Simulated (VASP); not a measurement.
# SrFeO3: accuracy against cost in the smearing and precision settings, part 3 of 4

Aim: find what the smearing and precision settings change for SrFeO3, and what they cost. The series runs use PBEsol. The start is a computed cell from the Materials Project.

VASP 6.6.1; PBEsol, spin-polarised from a ferromagnetic start (one magnetic atom a cell); plane waves and PAW (Sr_sv, Fe, O).

Still holding for the runs below: Oxides and halides of Fe are often magnetic insulators, and a metal at this level, without U or exact exchange, may be an artefact.

Still holding for the runs below: The cell holds one magnetic atom, so no antiferromagnetic order fits into it. Experiment finds antiferromagnetic order in this phase (below 133 K, arxiv:1207.0921), so this ferromagnetic run describes another state. The k-mesh is coarse for a metal.

So far. Step 11 (Smearing: ISMEAR = 2, SIGMA = 0.5): Against the run before the energy at zero width moves by -1.90 meV an atom and the pressure by -0.28 GPa, after 16 cycles in 27 s. The entropy term T·S comes to 6.74 meV an atom in size. Step 12 (Smearing: ISMEAR = -5): Against the first of the series the energy at zero width moves by -4.32 meV an atom and the pressure by +0.76 GPa, after 18 cycles in 30 s.

## Step 14: Precision settings: PREC = Low

This step: PBEsol, spin-polarised from a ferromagnetic start (one magnetic atom a cell); plane waves and PAW (Sr_sv, Fe, O) (VASP 6.6.1).

PREC sets the FFT grids, and LREAL, ADDGRID and LASPH trade speed for accuracy.

Contents of INCAR:

```
SYSTEM = SrFeO3
PREC = Low
ENCUT = 520
EDIFF = 1E-06
NELM = 100
ISMEAR = -1
SIGMA = 0.05
LREAL = .FALSE.
ALGO = Normal
GGA = PS
NBANDS = 28
ISPIN = 2
MAGMOM = 0 3 0 0 0
LASPH = .TRUE.
LMAXMIX = 4
LORBIT = 11
LWAVE = .FALSE.
LCHARG = .FALSE.
KPAR = 4
ISIF = 2
```

Contents of POSCAR:

```
SrFeO3
1.0
    3.8288137933      0.0000000000      0.0000000000
    0.0000000000      3.8288137933      0.0000000000
    0.0000000000      0.0000000000      3.8288137933
Sr Fe O
1 1 3
Direct
    0.0000000000      0.0000000000      0.0000000000
    0.5000000000      0.5000000000      0.5000000000
    0.0000000000      0.5000000000      0.5000000000
    0.5000000000      0.0000000000      0.5000000000
    0.5000000000      0.5000000000      0.0000000000
```

Contents of KPOINTS:

```
Automatic mesh
0
Gamma
6 6 6
0 0 0
```

The projector-augmented-wave data sets are Sr_sv, Fe and O (PBE family, release 64).

Started as:

```sh
> mpirun -np 4 vasp_std
```

The program printed:

```text
[... set-up lines as in an earlier step ...]
 entering main loop
       N       E                     dE             d eps       ncg     rms          rms(c)
DAV:   1     0.314745396958E+03    0.31475E+03   -0.17917E+04  2240   0.139E+03
DAV:   2    -0.159201636614E+02   -0.33067E+03   -0.30544E+03  2388   0.353E+02
DAV:   3    -0.467894718762E+02   -0.30869E+02   -0.30115E+02  2832   0.119E+02
DAV:   4    -0.478068877704E+02   -0.10174E+01   -0.10120E+01  3432   0.199E+01
DAV:   5    -0.478294218570E+02   -0.22534E-01   -0.22518E-01  2736   0.241E+00    0.336E+01
DAV:   6    -0.505700403348E+02   -0.27406E+01   -0.60518E+01  2920   0.968E+01    0.643E+01
DAV:   7    -0.375100726369E+02    0.13060E+02   -0.36552E+01  2496   0.115E+02    0.162E+01
DAV:   8    -0.366505901388E+02    0.85948E+00   -0.42091E+00  3212   0.261E+01    0.626E+00
DAV:   9    -0.366770505435E+02   -0.26460E-01   -0.32508E-01  3324   0.602E+00    0.318E+00
DAV:  10    -0.366750014612E+02    0.20491E-02   -0.19983E-02  2796   0.117E+00    0.115E+00
DAV:  11    -0.366749053750E+02    0.96086E-04   -0.20713E-03  3268   0.878E-01    0.530E-01
DAV:  12    -0.366750891010E+02   -0.18373E-03   -0.40884E-04  2960   0.226E-01    0.393E-01
DAV:  13    -0.366745331990E+02    0.55590E-03   -0.84697E-04  2760   0.674E-01    0.968E-02
DAV:  14    -0.366745724168E+02   -0.39218E-04   -0.14350E-04  3344   0.151E-01    0.550E-02
DAV:  15    -0.366745679842E+02    0.44325E-05   -0.15383E-05  3184   0.742E-02    0.305E-02
DAV:  16    -0.366745676983E+02    0.28591E-06   -0.26023E-06  2100   0.181E-02
   1 F= -.36674568E+02 E0= -.36664127E+02  d E =-.208821E-01  mag=     3.3555
```

Run time: 18 s. Hardware: 4 MPI ranks of AMD EPYC 7R43, shared host; peak memory 0.51 GiB.

Parts of OUTCAR (step 14):

```text
   NELECT =      36.0000    total number of electrons

 E-fermi :   3.6686

 spin component 1
 k-point     1 :       0.0000    0.0000    0.0000
  band No.  band energies     occupation
    ...
     17       1.6586      1.00000
     18       1.6586      1.00000
     19       2.4283      1.00000
     20       2.4283      1.00000
     21       2.4283      1.00000
     22       8.6050      0.00000
     23       8.6050      0.00000
     24       9.6442      0.00000
     25      11.3674      0.00000
     26      11.3674      0.00000
    ...

 k-point     2 :       0.1667    0.0000    0.0000
  band No.  band energies     occupation
    ...
     17       1.8101      1.00000
     18       1.8101      1.00000
     19       2.4582      1.00000
     20       2.4582      1.00000
     21       3.0548      1.00000
     22       9.0832      0.00000
     23       9.0986      0.00000
     24      10.2927      0.00000
     25      11.4087      0.00000
     26      11.7525      0.00000
    ...

  Total       -1.7135540     -1.7135540     -1.7135540      0.0000000     -0.0000000     -0.0000000
  in kB      -48.9120254    -48.9120254    -48.9120254      0.0000000     -0.0000000     -0.0000000
  external PRESSURE =     -48.9120254 kB  Pullay stress =       0.0000000 kB

 POSITION                                       TOTAL-FORCE (eV/Angst)
 -----------------------------------------------------------------------------------
      0.00000      0.00000      0.00000         0.000000      0.000000      0.000000
      1.91441      1.91441      1.91441         0.000000      0.000000      0.000000
      0.00000      1.91441      1.91441         0.000000      0.000000      0.000000
      1.91441      0.00000      1.91441         0.000000      0.000000      0.000000
      1.91441      1.91441      0.00000         0.000000      0.000000      0.000000
 -----------------------------------------------------------------------------------
    total drift:                                0.000000     -0.000000      0.000000

  FREE ENERGIE OF THE ION-ELECTRON SYSTEM (eV)
  ---------------------------------------------------
  free  energy   TOTEN  =       -36.6745676983 eV

  energy  without entropy=      -36.6536855687  energy(sigma->0) =      -36.66412663

 magnetization (x)
# of ion       s       p       d       tot
------------------------------------------
    1        0.002   0.005   0.006   0.012
    2        0.013   0.010   2.706   2.729
    3        0.010   0.135   0.000   0.145
    4        0.010   0.135   0.000   0.145
    5        0.010   0.135   0.000   0.145
--------------------------------------------------
tot          0.044   0.421   2.711   3.177

[... 7 parts as in an earlier step ...]

[... 15 further parts left out ...]
```

This step gave:

| Quantity | Value |
| --- | --- |
| SCF cycles | 16 |
| free energy (TOTEN) | -36.67 eV |
| energy at zero smearing | -36.66 eV |
| Fermi energy | 3.669 eV |
| pressure | -4.891 GPa |
| moment of the cell, from the last line of the log | 3.356 μB |

Spin moment in the PAW sphere by atom:

| atom | spin moment in the PAW sphere (μB) |
| --- | --- |
| Sr1 | 0.01 |
| Fe2 | 2.73 |
| O3 | 0.14 |
| O4 | 0.14 |
| O5 | 0.14 |

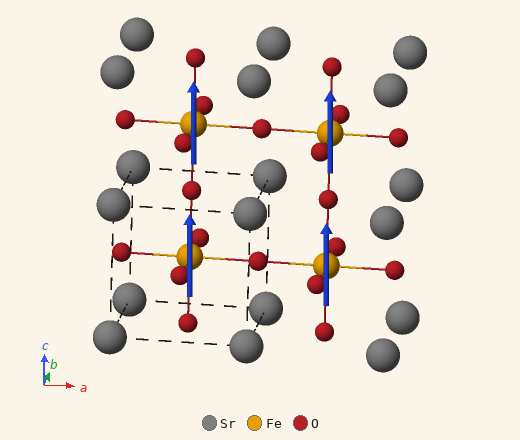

Spin moment in the PAW sphere as arrows, the longest 2.73 μB. Up and down stand for the sign. Arrows give size and sign along the axis of quantisation, drawn up and down the page. 2×1×2 cells are drawn. Some periodic images of atoms are drawn too.

The series starts at -7.3328 eV an atom and -4.89 GPa, after 16 cycles in 18 s.

## Step 15: Precision settings: PREC = Medium

INCAR, as its differences from that of step 14:

```diff
@@ -1,3 +1,3 @@
 SYSTEM = SrFeO3
-PREC = Low
+PREC = Medium
 ENCUT = 520
```

POSCAR is that of step 14.

KPOINTS is that of step 14.

Started as:

```sh
> mpirun -np 4 vasp_std
```

The program printed:

```text
[... set-up lines as in an earlier step ...]
 entering main loop
       N       E                     dE             d eps       ncg     rms          rms(c)
DAV:   1     0.314751772152E+03    0.31475E+03   -0.17917E+04  2240   0.139E+03
DAV:   2    -0.159125376843E+02   -0.33066E+03   -0.30544E+03  2388   0.353E+02
DAV:   3    -0.467818989307E+02   -0.30869E+02   -0.30115E+02  2832   0.119E+02
DAV:   4    -0.477993294733E+02   -0.10174E+01   -0.10121E+01  3432   0.199E+01
[...]
DAV:  14    -0.366694286467E+02   -0.38924E-04   -0.14338E-04  3344   0.150E-01    0.549E-02
DAV:  15    -0.366694245275E+02    0.41191E-05   -0.15014E-05  3188   0.727E-02    0.305E-02
DAV:  16    -0.366694242922E+02    0.23533E-06   -0.24821E-06  2064   0.173E-02
   1 F= -.36669424E+02 E0= -.36658966E+02  d E =-.209167E-01  mag=     3.3530
```

The job ended after 21 s (4 MPI ranks; peak memory 0.51 GiB; 62 s of CPU time).

OUTCAR, selected parts (step 15):

```text
  Total       -1.7396454     -1.7396454     -1.7396454      0.0000000      0.0000000      0.0000000
  in kB      -49.6567841    -49.6567841    -49.6567841      0.0000000      0.0000000      0.0000000
  external PRESSURE =     -49.6567841 kB  Pullay stress =       0.0000000 kB

  FREE ENERGIE OF THE ION-ELECTRON SYSTEM (eV)
  ---------------------------------------------------
  free  energy   TOTEN  =       -36.6694242922 eV

  energy  without entropy=      -36.6485076311  energy(sigma->0) =      -36.65896596

[... 4 parts as in an earlier step ...]

[... 1 further part left out ...]
[key lines of the parts left out:]
E-fermi :   3.6682
```

Against the first of the series the energy moves by +1.03 meV an atom and the pressure by -0.07 GPa, after 16 cycles in 21 s.

## Step 16: Precision settings: PREC = Normal

INCAR, as its differences from that of step 15:

```diff
@@ -1,3 +1,3 @@
 SYSTEM = SrFeO3
-PREC = Medium
+PREC = Normal
 ENCUT = 520
```

POSCAR is that of step 15.

KPOINTS is that of step 15.

Started as:

```sh
> mpirun -np 4 vasp_std
```

The program printed:

```text
[... set-up lines as in an earlier step ...]
 entering main loop
       N       E                     dE             d eps       ncg     rms          rms(c)
DAV:   1     0.314751799809E+03    0.31475E+03   -0.17917E+04  2240   0.139E+03
DAV:   2    -0.159118833210E+02   -0.33066E+03   -0.30544E+03  2388   0.353E+02
DAV:   3    -0.467812419259E+02   -0.30869E+02   -0.30115E+02  2832   0.119E+02
DAV:   4    -0.477986794093E+02   -0.10174E+01   -0.10121E+01  3432   0.199E+01
[...]
DAV:  14    -0.366687477261E+02   -0.39215E-04   -0.14293E-04  3344   0.149E-01    0.549E-02
DAV:  15    -0.366687435354E+02    0.41907E-05   -0.14999E-05  3180   0.729E-02    0.306E-02
DAV:  16    -0.366687432934E+02    0.24199E-06   -0.24919E-06  2072   0.173E-02
   1 F= -.36668743E+02 E0= -.36658285E+02  d E =-.209175E-01  mag=     3.3529
```

Wall time 20 s (4 MPI ranks); peak memory 0.6 GiB.

Parts of OUTCAR (step 16):

```text
  Total       -1.7409817     -1.7409817     -1.7409817      0.0000000     -0.0000000      0.0000000
  in kB      -49.6949268    -49.6949268    -49.6949268      0.0000000     -0.0000000      0.0000000
  external PRESSURE =     -49.6949268 kB  Pullay stress =       0.0000000 kB

 POSITION                                       TOTAL-FORCE (eV/Angst)
 -----------------------------------------------------------------------------------
      0.00000      0.00000      0.00000         0.000000      0.000000      0.000000
      1.91441      1.91441      1.91441         0.000000      0.000000      0.000000
      0.00000      1.91441      1.91441         0.000000      0.000000      0.000000
      1.91441      0.00000      1.91441         0.000000      0.000000      0.000000
      1.91441      1.91441      0.00000         0.000000      0.000000      0.000000
 -----------------------------------------------------------------------------------
    total drift:                                0.000000     -0.000000     -0.000000

  FREE ENERGIE OF THE ION-ELECTRON SYSTEM (eV)
  ---------------------------------------------------
  free  energy   TOTEN  =       -36.6687432934 eV

  energy  without entropy=      -36.6478257660  energy(sigma->0) =      -36.65828453

[... 3 parts as in an earlier step ...]

[... 1 further part left out ...]
[key lines of the parts left out:]
E-fermi :   3.6682
```

Against the first of the series the energy moves by +1.17 meV an atom and the pressure by -0.08 GPa, after 16 cycles in 20 s.

## Step 17: Precision settings: PREC = Single

INCAR, as its differences from that of step 16:

```diff
@@ -1,3 +1,3 @@
 SYSTEM = SrFeO3
-PREC = Normal
+PREC = Single
 ENCUT = 520
```

POSCAR is that of step 16.

KPOINTS is that of step 16.

Started as:

```sh
> mpirun -np 4 vasp_std
```

The program printed:

```text
[... set-up lines as in an earlier step ...]
 entering main loop
       N       E                     dE             d eps       ncg     rms          rms(c)
DAV:   1     0.314749489139E+03    0.31475E+03   -0.17917E+04  2240   0.139E+03
DAV:   2    -0.159152966933E+02   -0.33066E+03   -0.30544E+03  2388   0.353E+02
DAV:   3    -0.467847282644E+02   -0.30869E+02   -0.30115E+02  2832   0.119E+02
DAV:   4    -0.478021626093E+02   -0.10174E+01   -0.10121E+01  3432   0.199E+01
[...]
DAV:  14    -0.366713744466E+02   -0.39583E-04   -0.14263E-04  3336   0.149E-01    0.550E-02
DAV:  15    -0.366713701623E+02    0.42843E-05   -0.15024E-05  3180   0.732E-02    0.306E-02
DAV:  16    -0.366713699060E+02    0.25632E-06   -0.25118E-06  2072   0.174E-02
   1 F= -.36671370E+02 E0= -.36660913E+02  d E =-.209131E-01  mag=     3.3532
```

It took 23 s on 4 MPI ranks; peak memory 0.51 GiB; 72 s of CPU time.

OUTCAR, selected parts (step 17):

```text
  Total       -1.7236633     -1.7236633     -1.7236633     -0.0000000     -0.0000000      0.0000000
  in kB      -49.2005872    -49.2005872    -49.2005872     -0.0000000     -0.0000000      0.0000000
  external PRESSURE =     -49.2005872 kB  Pullay stress =       0.0000000 kB

 POSITION                                       TOTAL-FORCE (eV/Angst)
 -----------------------------------------------------------------------------------
      0.00000      0.00000      0.00000         0.000000      0.000000      0.000000
      1.91441      1.91441      1.91441         0.000000      0.000000      0.000000
      0.00000      1.91441      1.91441         0.000000      0.000000      0.000000
      1.91441      0.00000      1.91441         0.000000      0.000000      0.000000
      1.91441      1.91441      0.00000         0.000000      0.000000      0.000000
 -----------------------------------------------------------------------------------
    total drift:                                0.000000      0.000000     -0.000000

  FREE ENERGIE OF THE ION-ELECTRON SYSTEM (eV)
  ---------------------------------------------------
  free  energy   TOTEN  =       -36.6713699060 eV

  energy  without entropy=      -36.6504567920  energy(sigma->0) =      -36.66091335

[... 3 parts as in an earlier step ...]

[... 1 further part left out ...]
[key lines of the parts left out:]
E-fermi :   3.6682
```

Against the first of the series the energy moves by +0.64 meV an atom and the pressure by -0.03 GPa, after 16 cycles in 23 s.

## Step 18: Precision settings: PREC = Accurate

INCAR, as its differences from that of step 17:

```diff
@@ -1,3 +1,3 @@
 SYSTEM = SrFeO3
-PREC = Single
+PREC = Accurate
 ENCUT = 520
```

POSCAR is that of step 17.

KPOINTS is that of step 17.

Started as:

```sh
> mpirun -np 4 vasp_std
```

The program printed:

```text
[... set-up lines as in an earlier step ...]
 entering main loop
       N       E                     dE             d eps       ncg     rms          rms(c)
[... 16 cycles as in an earlier step ...]
   1 F= -.36668730E+02 E0= -.36658272E+02  d E =-.209173E-01  mag=     3.3530
```

Elapsed: 21 s, on 4 MPI ranks; peak memory 0.71 GiB; 80 s of CPU time.

From OUTCAR (step 18):

```text
[... 7 parts as in an earlier step ...]

[... 1 further part left out ...]
[key lines of the parts left out:]
E-fermi :   3.6682
```

Against the first of the series the energy moves by +1.17 meV an atom and the pressure by -0.07 GPa, after 16 cycles in 21 s.

## Step 19: Precision settings: LREAL = Auto

INCAR, as its differences from that of step 18:

```diff
@@ -7,3 +7,3 @@
 SIGMA = 0.05
-LREAL = .FALSE.
+LREAL = Auto
 ALGO = Normal
```

POSCAR is that of step 18.

KPOINTS is that of step 18.

Started as:

```sh
> mpirun -np 4 vasp_std
```

The program printed:

```text
[banner, memory and clock lines left out]
running    4 mpi-ranks, on    1 nodes
[...]
|                                                                             |
|               ----> ADVICE to this user running VASP <----                  |
|                                                                             |
|     You have a (more or less) 'small supercell' and for smaller cells       |
|     it is recommended to use the reciprocal-space projection scheme!        |
|     The real-space optimization is not efficient for small cells and it     |
|     is also less accurate ...                                               |
|     Therefore, set LREAL=.FALSE. in the INCAR file.                         |
|                                                                             |

 [... a notice as in an earlier step ...]

 LDA part: xc-table for (Slater+PW92), standard interpolation
 POSCAR, INCAR and KPOINTS ok, starting setup
[...]
entering main loop
       N       E                     dE             d eps       ncg     rms          rms(c)
DAV:   1     0.314751672179E+03    0.31475E+03   -0.17917E+04  2240   0.139E+03
DAV:   2    -0.159132397673E+02   -0.33066E+03   -0.30544E+03  2388   0.353E+02
DAV:   3    -0.467824902825E+02   -0.30869E+02   -0.30115E+02  2832   0.119E+02
DAV:   4    -0.477999568874E+02   -0.10175E+01   -0.10121E+01  3432   0.199E+01
[...]
DAV:  13    -0.366699616571E+02    0.55329E-03   -0.85429E-04  2756   0.675E-01    0.982E-02
DAV:  15    -0.366699966672E+02    0.41942E-05   -0.15014E-05  3180   0.730E-02    0.305E-02
DAV:  16    -0.366699964245E+02    0.24266E-06   -0.24941E-06  2072   0.173E-02
   1 F= -.36669996E+02 E0= -.36659538E+02  d E =-.209170E-01  mag=     3.3530
```

Run time: 29 s. Hardware: 4 MPI ranks; peak memory 0.68 GiB.

Parts of OUTCAR (step 19):

```text
  Total       -1.7429278     -1.7429278     -1.7429278      0.0000000     -0.0000000      0.0000000
  in kB      -49.7504767    -49.7504767    -49.7504767      0.0000000     -0.0000000      0.0000000
  external PRESSURE =     -49.7504767 kB  Pullay stress =       0.0000000 kB

  FREE ENERGIE OF THE ION-ELECTRON SYSTEM (eV)
  ---------------------------------------------------
  free  energy   TOTEN  =       -36.6699964245 eV

  energy  without entropy=      -36.6490794121  energy(sigma->0) =      -36.65953792

[... 4 parts as in an earlier step ...]

[... 1 further part left out ...]
[key lines of the parts left out:]
E-fermi :   3.6682
```

Against PREC = Accurate, on which this run builds, the energy moves by -0.25 meV an atom and the pressure by -0.01 GPa, after 16 cycles in 29 s.

## Step 20: Precision settings: ADDGRID on

INCAR, as its differences from that of step 19:

```diff
@@ -7,3 +7,3 @@
 SIGMA = 0.05
-LREAL = Auto
+LREAL = .FALSE.
 ALGO = Normal
@@ -20 +20,2 @@
 ISIF = 2
+ADDGRID = .TRUE.
```

POSCAR is that of step 19.

KPOINTS is that of step 19.

Started as:

```sh
> mpirun -np 4 vasp_std
```

The program printed:

```text
[... set-up lines as in an earlier step ...]
 entering main loop
       N       E                     dE             d eps       ncg     rms          rms(c)
DAV:   1     0.314751672531E+03    0.31475E+03   -0.17917E+04  2240   0.139E+03
DAV:   2    -0.159119425832E+02   -0.33066E+03   -0.30544E+03  2388   0.353E+02
DAV:   3    -0.467812782985E+02   -0.30869E+02   -0.30115E+02  2832   0.119E+02
DAV:   4    -0.477987140785E+02   -0.10174E+01   -0.10121E+01  3432   0.199E+01
[...]
DAV:  14    -0.366687669340E+02   -0.39217E-04   -0.14293E-04  3344   0.149E-01    0.549E-02
DAV:  15    -0.366687627371E+02    0.41969E-05   -0.15006E-05  3180   0.730E-02    0.305E-02
DAV:  16    -0.366687624951E+02    0.24200E-06   -0.24931E-06  2072   0.173E-02
   1 F= -.36668762E+02 E0= -.36658304E+02  d E =-.209170E-01  mag=     3.3530
```

The job ended after 30 s (4 MPI ranks; peak memory 0.97 GiB; 1.9 min of CPU time).

Parts of OUTCAR (step 20):

```text
  Total       -1.7386251     -1.7386251     -1.7386251      0.0000000      0.0000000      0.0000000
  in kB      -49.6276602    -49.6276602    -49.6276602      0.0000000      0.0000000      0.0000000
  external PRESSURE =     -49.6276602 kB  Pullay stress =       0.0000000 kB

  FREE ENERGIE OF THE ION-ELECTRON SYSTEM (eV)
  ---------------------------------------------------
  free  energy   TOTEN  =       -36.6687624951 eV

  energy  without entropy=      -36.6478454734  energy(sigma->0) =      -36.65830398

[... 4 parts as in an earlier step ...]

[... 1 further part left out ...]
[key lines of the parts left out:]
E-fermi :   3.6682
```

Against PREC = Accurate, on which this run builds, the energy moves by -0.01 meV an atom while the pressure stays within 0.01 GPa, after 16 cycles in 30 s.

[end of part 3 of 4]

[Lines on the potential files, build, host, timing and source positions are cut from VASP's logs without a mark.]

[Logs are printed without paths, hosts, clocks, repeated set-up lines and the standing remarks that a program may print on its own settings, such as how far it seeks lower states.]

[Hosts, paths, dates, database ids (printed as entryN), source tags and the programs' standing remarks are cut or masked in the printed files.]

[A measured line is paired with the nearest computed mode of its activity, which favours agreement.]

[In band tables of VASP the shares of atoms and orbitals are scaled to a sum of 1 inside the atoms' spheres.]
